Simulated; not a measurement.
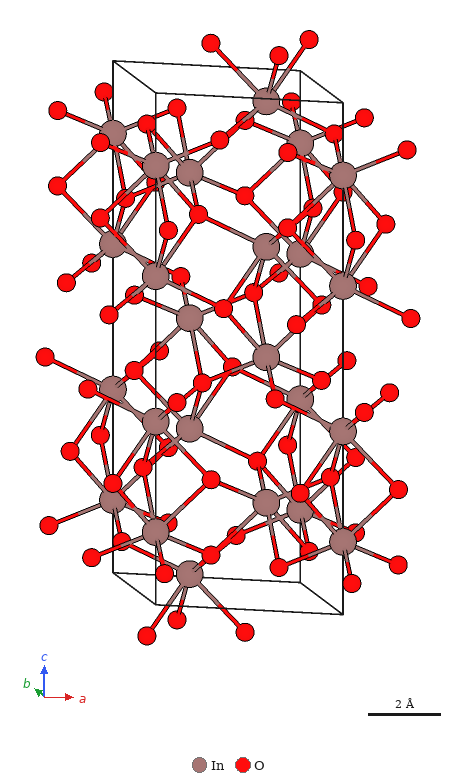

*The input geometry (ball-and-stick view of the cell 3 times as large as that of the calculation, set on its symmetry axes, seen slightly off an axis; bonded neighbours outside the cell are drawn too).*

Field-gradient calculation of In$_{2}$O$_{3}$

The run: field-gradient calculation of In$_{2}$O$_{3}$ (R-3c, 10 atoms in the cell). Method and program: DFT, r2SCAN, plane-wave PAW, default files, scalar-relativistic, no spin polarisation.

It belongs to a series of runs on one base structure; here: functional r2SCAN at the relaxed positions. Figures and captions count atoms from 1; the log counts them from 0 in places.

Input file:
```yaml
crystal:
  lattice:
    - [2.7435, 1.5839604635, 4.8366666667]
    - [-2.7435, 1.5839604635, 4.8366666667]
    - [0.0, -3.167920927, 4.8366666667]
  atoms:
    - { symbol: In, position: [0.3579171755, 0.3579171755, 0.3579171755] }
    - { symbol: In, position: [0.1420828245, 0.1420828245, 0.1420828245] }
    - { symbol: In, position: [0.6420828245, 0.6420828245, 0.6420828245] }
    - { symbol: In, position: [0.8579171755, 0.8579171755, 0.8579171755] }
    - { symbol: O, position: [0.5459202106, 0.9540797894, 0.25] }
    - { symbol: O, position: [0.25, 0.5459202106, 0.9540797894] }
    - { symbol: O, position: [0.9540797894, 0.25, 0.5459202106] }
    - { symbol: O, position: [0.4540797894, 0.0459202106, 0.75] }
    - { symbol: O, position: [0.75, 0.4540797894, 0.0459202106] }
    - { symbol: O, position: [0.0459202106, 0.75, 0.4540797894] }
kpoints:
  mp_grid: { grid: [6, 6, 6] }
scf:
  occupations: { method: fermi_dirac, width: 0.01 }
hamiltonian:
  xc: r2scan
  pseudopotentials: { kind: paw }
output:
  forces: true
  stress: true
  populations: true
  efg:
    quadrupole_moments_barn: { In: 0.772, O: -0.02558 }
    contact_densities: true
```

Run on 1 thread of Arm Neoverse N1, 54 GiB of memory available, shared host.

Launch command:
```bash
dft run input.yaml --threads 1 --pin off --max-ram 3072MiB --backend cpu --events-out ev --progress --plain --runs-dir out
```

Output:
```
In: output.efg is read without spin–orbit coupling, which moves field gradients at and beside such atoms by some per cent and up to a factor of two; PAW files take it under magnetization.noncollinear and magnetization.spin_orbit
Engine: dft, aarch64-unknown-linux-gnu
Pseudopotentials: kind: paw
Pseudopotential: In, paw, valence charge 13, recommended cutoff 500 eV (meta_gga), In.paw
Pseudopotential: O, paw, valence charge 6, recommended cutoff 500 eV (meta_gga), O.paw
Functional definition: r2SCAN
  parameter k0 = 0.174
  parameter k1 = 0.065
  parameter a1 = 4.9479
  exchange = r2scan_x(k0 = k0, k1 = k1, a1 = a1)
  correlation = r2scan_c
Crystal: 10 atoms, lattice volume = 126.109 Å³
Basis set: ecut = 500 eV, 3227 PW (Γ), exchange–correlation on 180×180×180 points (64 copies of the dense FFT grid, shifted against one another)
Bands: 54, of which v1, the nominal top of the filled ones, is band 44 counted from 1 (43 counted from 0)
Symmetry: 12 space group operations
Space group: R-3c (ITA 167), of the structure as read, at distance tolerance 5.0e-5 Å
k-points: 32 of 216
Non-local potential: In, projectors of the file, l = 0: 2, l = 1: 2, l = 2: 2, l = 3: 2
Non-local potential: O, projectors of the file, l = 0: 2, l = 1: 2, l = 2: 1
PAW form: soft (Blöchl's): semilocal exchange-correlation on the pseudo side does not see the compensation charge
PAW frozen core: In, regenerated for the run's functional (the file was generated under x = pbe(κ = 0.804, μ = 0.2195149727645171), c = pbe(β = 0.06672455060314922))
PAW frozen core: O, regenerated for the run's functional (the file was generated under x = pbe(κ = 0.804, μ = 0.2195149727645171), c = pbe(β = 0.06672455060314922))
PAW one-centre angular grid: In, 590 points (default); XC on 289 of its mesh's 2783 points in the sphere
PAW one-centre angular grid: O, 302 points (default); XC on 160 Gauss nodes
Initial density: superposition of atomic densities (neutral atoms: chi_scale 0, normalization atom), corrected by the library's trained network
Initial wavefunctions: pseudopotential atomic-orbital guess
Functional: x = r2scan, c = r2scan; τ floored in thin density (d = 2e-4 eV/Å³)
SCF iter   1: F=—  HF=-25861.303869 eV  |F-HF|=—  |Δ(HF+E_count)|=         —  Δρ=1.17e-2  dr2=1.24e-1  dr2_τ=3.46e-1  ethr=1.77e-3  ⟨swp⟩=6.2  Hψ=7143  notcnv=0  defer=3
preconditioner: auto → Resta (q_TF=auto, 2.569 Å⁻¹)  ε∞=4.2  [insulator: Δε(μ)=1.920 eV  Ē_g=17.451 eV  σ=0.010 eV  W_gap=1.00  n_scr=32 (ndim 8)  ℏωp=31.0 eV  f_vac=0.019  D(μ)=0.00/eV (n_scr^D=0)  ε∞_Penn≈4.2]
SCF iter   2: F=—  HF=-25861.459956 eV  |F-HF|=—  |Δ(HF+E_count)|=   1.56e-1  Δρ=6.39e-3  dr2=3.06e-2  dr2_τ=1.98e-3  ethr=1.40e-4  ⟨swp⟩=2.7  Hψ=3635  notcnv=0  defer=158
SCF iter   3: F=—  HF=-25861.457284 eV  |F-HF|=—  |Δ(HF+E_count)|=   2.67e-3  Δρ=9.58e-4  dr2=5.56e-4  dr2_τ=9.61e-5  ethr=3.48e-5  ⟨swp⟩=2.9  Hψ=2859  notcnv=0  defer=158
SCF iter   4: F=—  HF=-25861.457535 eV  |F-HF|=—  |Δ(HF+E_count)|=   2.51e-4  Δρ=2.02e-4  dr2=5.72e-5  dr2_τ=2.98e-6  ethr=6.31e-7  ⟨swp⟩=2.0  Hψ=2294  notcnv=0  defer=158
SCF iter   5: F=—  HF=-25861.457620 eV  |F-HF|=—  |Δ(HF+E_count)|=   8.56e-5  Δρ=1.46e-4  dr2=2.09e-5  dr2_τ=2.61e-6  ethr=6.50e-8  ⟨swp⟩=2.0  Hψ=2978  notcnv=0  defer=158
SCF iter   6: F=—  HF=-25861.457616 eV  |F-HF|=—  |Δ(HF+E_count)|=   4.60e-6  Δρ=2.28e-5  dr2=6.50e-7  dr2_τ=2.37e-8  ethr=2.38e-8  ⟨swp⟩=2.0  Hψ=2141  notcnv=0  defer=158
SCF iter   7: F=-25861.457616 eV  HF=-25861.457616 eV  |F-HF|=1.24e-10  |Δ(HF+E_count)|=   1.38e-7  Δρ=4.25e-6  dr2=2.63e-8  dr2_τ=1.64e-9  ethr=1.14e-10  ⟨swp⟩=11.1  Hψ=8482  notcnv=0
SCF 1 converged in 7 iterations: F = -25861.457616 eV  dr2 = 2.63e-8
  greatest PAW one-centre occupation: 0.990 electrons in one spin orbital (limit 2), on the In atom at site 2 (counted from 0), in its partial waves of l = 2
SCF converged after 7 iterations
Free energy (F): -25861.457616 eV
Harris-Foulkes:  -25861.457616 eV  (|F-HF|=1.24e-10)
Internal energy: -25861.457616 eV  (E = F + TS)
E sigma→0 (E₀):  -25861.457616 eV
Fermi energy:    9.552895 eV
--- Per-component energies (eV) ---
  E_band       = -17.574446
  E_kinetic    = 2042.039934
  E_local      = -5875.159831  (includes V_loc(G=0)·N_el)
  E_nonlocal   = 1775.566449
  E_hartree    = 2268.769666
  E_xc         = -1237.639937
  E_vxc        = -1050.668403  (∫ρ·V_xc dr)
  E_paw        = -17726.156035  (= ΣΔE_a)
  E_vpaw       = -1515.070409  (= ΣTr[D̂ρ^β])
  E_aug_tail   = 0.005971  (compensation charges beyond the density's cutoff)
  E_vtau       = 68.166712  (kinetic-family band-sum trace: ∫τ·v_τ [+ j·A + Jᵃ·Aᵃ] dr)
  E_ewald      = -7112.554370
  E_core_change = 3.670538  (= ΣΔE_core)
  E_smearing   = -0.000000  (= −TS)
  E_closure    = -0.000000  (closes the sum)
  Σ components = -25861.457616   (vs F -25861.457616, Δ=0.00e0)
--- Forces (eV/Å), atoms counted from 1 ---
  atom   1  In    -0.00000000    -0.00000000    -0.12487221
  atom   2  In     0.00000000     0.00000000     0.12487221
  atom   3  In     0.00000000    -0.00000000     0.12487221
  atom   4  In    -0.00000000    -0.00000000    -0.12487221
  atom   5  O     -0.00283854    -0.00000000    -0.00000000
  atom   6  O      0.00141927    -0.00245825    -0.00000000
  atom   7  O      0.00141927     0.00245825    -0.00000000
  atom   8  O      0.00283854     0.00000000     0.00000000
  atom   9  O     -0.00141927     0.00245825     0.00000000
  atom  10  O     -0.00141927    -0.00245825     0.00000000
  max |Σ_I F_I| component: 1.24e-17 eV/Å
--- Stress (GPa, compression-positive) ---
        2.315233       0.000000       0.000000
        0.000000       2.315233      -0.000000
        0.000000      -0.000000       1.217453
  P = ⅓ Tr σ = 1.9493 GPa (19.493 kbar)
--- PAW observables at the nuclei: V_zz in 10²¹ V/m², potentials from the cell's mean, atoms counted from 1 ---
  atom   1  In V_zz =    +4.913046   η = 0.0000   by run symmetry: allowed   C_q = +91.7112 MHz
            electrostatic potential = -7942.172013 V   contact ρ = 1132183.501953 e/Å³
  atom   2  In V_zz =    +4.913046   η = 0.0000   by run symmetry: allowed   C_q = +91.7112 MHz
            electrostatic potential = -7942.172013 V   contact ρ = 1132183.501953 e/Å³
  atom   3  In V_zz =    +4.913046   η = 0.0000   by run symmetry: allowed   C_q = +91.7112 MHz
            electrostatic potential = -7942.172013 V   contact ρ = 1132183.501953 e/Å³
  atom   4  In V_zz =    +4.913046   η = 0.0000   by run symmetry: allowed   C_q = +91.7112 MHz
            electrostatic potential = -7942.172013 V   contact ρ = 1132183.501953 e/Å³
  atom   5  O  V_zz =    -4.173225   η = 0.5697   by run symmetry: allowed   C_q = +2.5812 MHz
            electrostatic potential = -627.707637 V   contact ρ = 2152.572177 e/Å³
  atom   6  O  V_zz =    -4.173225   η = 0.5697   by run symmetry: allowed   C_q = +2.5812 MHz
            electrostatic potential = -627.707637 V   contact ρ = 2152.572177 e/Å³
  atom   7  O  V_zz =    -4.173225   η = 0.5697   by run symmetry: allowed   C_q = +2.5812 MHz
            electrostatic potential = -627.707637 V   contact ρ = 2152.572177 e/Å³
  atom   8  O  V_zz =    -4.173225   η = 0.5697   by run symmetry: allowed   C_q = +2.5812 MHz
            electrostatic potential = -627.707637 V   contact ρ = 2152.572177 e/Å³
  atom   9  O  V_zz =    -4.173225   η = 0.5697   by run symmetry: allowed   C_q = +2.5812 MHz
            electrostatic potential = -627.707637 V   contact ρ = 2152.572177 e/Å³
  atom  10  O  V_zz =    -4.173225   η = 0.5697   by run symmetry: allowed   C_q = +2.5812 MHz
            electrostatic potential = -627.707637 V   contact ρ = 2152.572177 e/Å³
--- Band table (eV; the first three rows and the last of 32) ---
  k-point 0: bands = ["-9.9531", "-9.0724", "-9.0724", "-8.8761", "-8.8761", "-8.8026", "-4.0545", "-4.0545", "-3.8988", "-3.8988", "-3.8876", "-3.7693", "-3.7362", "-3.7362", "-3.6956", "-3.6956", "-3.6413", "-3.6413", "-3.5337", "-3.5326", "-3.5225", "-3.5225", "-3.2399", "-3.2399", "-2.5589", "-2.5589", "3.0194", "3.3898", "4.5699", "4.5699", "5.2971", "5.6997", "5.9139", "5.9139", "6.0716", "7.8695", "7.8695", "8.1256", "8.2013", "8.2013", "8.3370", "8.3370", "8.5868", "8.5868", "10.4743", "14.8198", "15.6705", "16.5695", "18.7424", "18.7424", "18.8975", "18.9101", "19.3118", "19.3118"]
  k-point 1: bands = ["-9.8788", "-9.0644", "-9.0581", "-8.9478", "-8.8914", "-8.8208", "-4.0367", "-4.0238", "-3.9171", "-3.9058", "-3.8695", "-3.7800", "-3.7261", "-3.7259", "-3.7111", "-3.6965", "-3.6562", "-3.6437", "-3.5535", "-3.5330", "-3.5204", "-3.4524", "-3.2639", "-3.2254", "-2.6712", "-2.5942", "3.1374", "3.3699", "4.2684", "4.9459", "5.0916", "5.7297", "6.1385", "6.3386", "6.5288", "7.1493", "7.7269", "7.7486", "8.1125", "8.1173", "8.3521", "8.4039", "8.4239", "8.5518", "11.2987", "15.1317", "15.5252", "16.2842", "17.7040", "18.1535", "19.0609", "19.1168", "19.8065", "19.9183"]
  k-point 2: bands = ["-9.6771", "-9.1424", "-9.0339", "-9.0166", "-8.9322", "-8.8760", "-4.0106", "-3.9698", "-3.9136", "-3.8948", "-3.8459", "-3.7988", "-3.7617", "-3.7417", "-3.7076", "-3.7011", "-3.6540", "-3.6289", "-3.5903", "-3.5344", "-3.5165", "-3.3674", "-3.2448", "-3.1828", "-2.8923", "-2.7235", "3.3758", "3.6190", "3.8433", "5.0047", "5.4865", "5.9866", "6.0896", "6.5541", "6.9409", "7.0521", "7.3226", "7.4299", "7.9551", "8.0024", "8.0104", "8.0779", "8.4649", "8.6055", "12.7485", "15.2736", "15.3307", "15.5848", "17.2404", "17.7641", "18.7707", "19.4081", "19.5944", "19.7130"]
  k-point 31: bands = ["-9.4112", "-9.4112", "-8.9759", "-8.9759", "-8.9759", "-8.9759", "-3.9409", "-3.9409", "-3.9355", "-3.9355", "-3.9355", "-3.9355", "-3.7596", "-3.7596", "-3.7596", "-3.7596", "-3.5397", "-3.5397", "-3.5397", "-3.5397", "-3.4380", "-3.4380", "-2.9851", "-2.9851", "-2.9851", "-2.9851", "3.6788", "3.6788", "5.0551", "5.0551", "5.6814", "5.6814", "5.6814", "5.6814", "6.5976", "6.5976", "7.5018", "7.5018", "7.5018", "7.5018", "8.4256", "8.4256", "8.4256", "8.4256", "13.6164", "13.6164", "16.6017", "16.6017", "17.6098", "17.6098", "19.1963", "19.1963", "19.1963", "19.1963"]
--- Löwdin populations: 10 sites ---
  site symbol       q [e]
     0     In     11.7386
     1     In     11.7386
     2     In     11.7386
     3     In     11.7386
     4      O      6.7922
     5      O      6.7922
     6      O      6.7922
     7      O      6.7922
     8      O      6.7922
     9      O      6.7922
  spilling = 0.003326 (of n_electrons = 88.000000)
```

File populations.tsv:
```
# site	symbol	l	j	q
# orbitals = lowdin
# n_electrons = 88.000000
# spilling = 0.003326
0	In	0_5S	-	0.636888
0	In	1_5P	-	1.113869
0	In	2_4D	-	9.987827
1	In	0_5S	-	0.636888
1	In	1_5P	-	1.113869
1	In	2_4D	-	9.987827
2	In	0_5S	-	0.636888
2	In	1_5P	-	1.113869
2	In	2_4D	-	9.987827
3	In	0_5S	-	0.636888
3	In	1_5P	-	1.113869
3	In	2_4D	-	9.987827
4	O	0_2S	-	1.721027
4	O	1_2P	-	5.071137
5	O	0_2S	-	1.721027
5	O	1_2P	-	5.071137
6	O	0_2S	-	1.721027
6	O	1_2P	-	5.071137
7	O	0_2S	-	1.721027
7	O	1_2P	-	5.071137
8	O	0_2S	-	1.721027
8	O	1_2P	-	5.071137
9	O	0_2S	-	1.721027
9	O	1_2P	-	5.071137
```

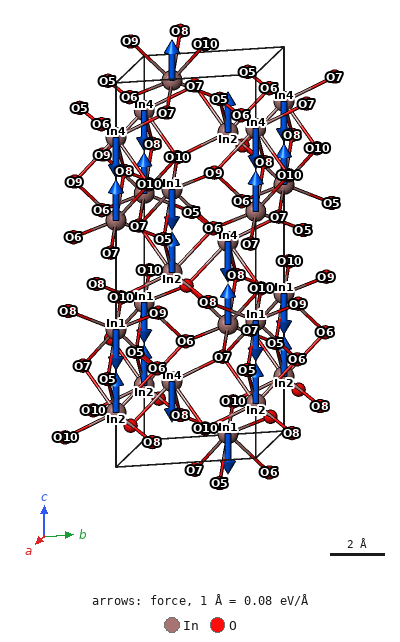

*Forces on the atoms as blue arrows (ball-and-stick view of the cell 3 times as large as that of the calculation, set on its symmetry axes, seen slightly off an axis; bonded neighbours outside the cell are drawn too; atoms are numbered from 1 in the order of the input); the smallest are left out.*

The largest act on all 4 In atoms (0.12 eV/Å). The geometry is not a stationary point of this energy.

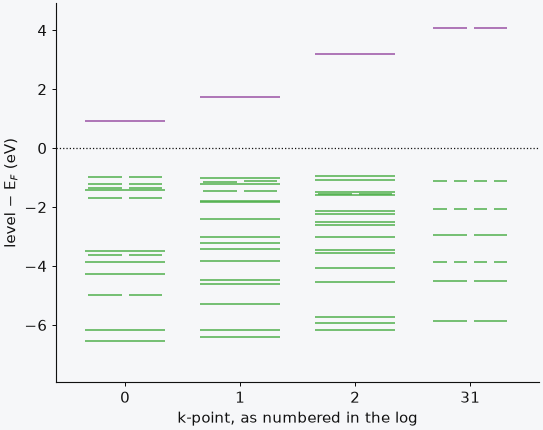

*Kohn–Sham levels near the Fermi level (dotted) at the few k-points that the log prints; levels within 0.02 eV of each other stand side by side.*

Among these points the highest filled and lowest empty levels are 1.87 eV apart, which is the gap on the mesh.

Summary:

- outcome: converged
- space group (tolerance 0.01 Å): R-3c (167)
- electrons treated: 88
- free energy: −25861.4576 eV
- Fermi energy: 9.553 eV
- gap on the k-point mesh: 1.87 eV
- pressure: 1.95 GPa
- field gradient V_zz (10²¹ V/m²): In 4.91, In 4.91, In 4.91, In 4.91, O −4.17, O −4.17, O −4.17, O −4.17 (the first 8 of 10 sites)
- largest force (length of the vector): 0.125 eV/Å
- wall time: 71 s
- peak memory: 0.87 GiB

Notes:

Warnings of the run: the field gradients leave out spin–orbit coupling.
